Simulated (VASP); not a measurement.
# Where the states of AlNi lie

AlNi in the cubic space group Pm3̄m, with a = 2.863 Å. Calculated in VASP with the r²SCAN functional (a plane-wave cutoff of 450 eV and 16 × 16 × 16 k-points). The cell was relaxed with r²SCAN. Zero is the Fermi level.

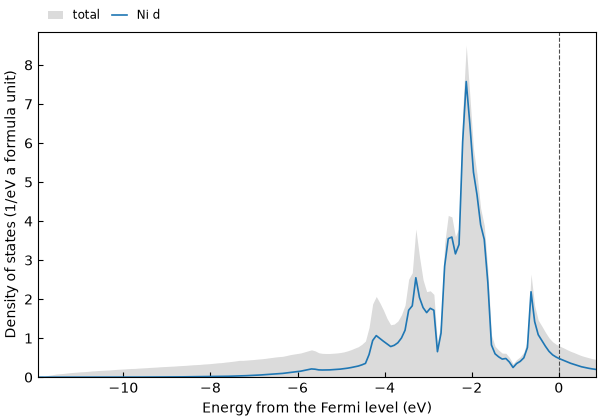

The density of states at the Fermi level is 0.81 per eV and formula unit; within 0.3 eV of it the states are mostly Ni d (about 60 %). By $\gamma = \pi^2 k_B^2 N(E_F)/3$ this means an electronic heat capacity of 1.9 mJ/(mol K²) times the temperature, before electron–phonon coupling raises it. From about −11.7 eV up to zero the filled states follow one another without a break and hold 13 electrons a formula unit; taken together they are mostly Ni d (about 65 %). Shares are parts of the total, and like the curves by orbital they count only what lies inside spheres round the atoms.

The run (VASP, SCF and DOS, r2SCAN, spin-polarised, AlNi, 2 atoms, k-mesh 16×16×16, cutoff 450 eV) took 4 min on 2 MPI ranks of Intel Xeon Platinum 8259CL at 2.50GHz (Skylake/Cascade Lake), shared host.
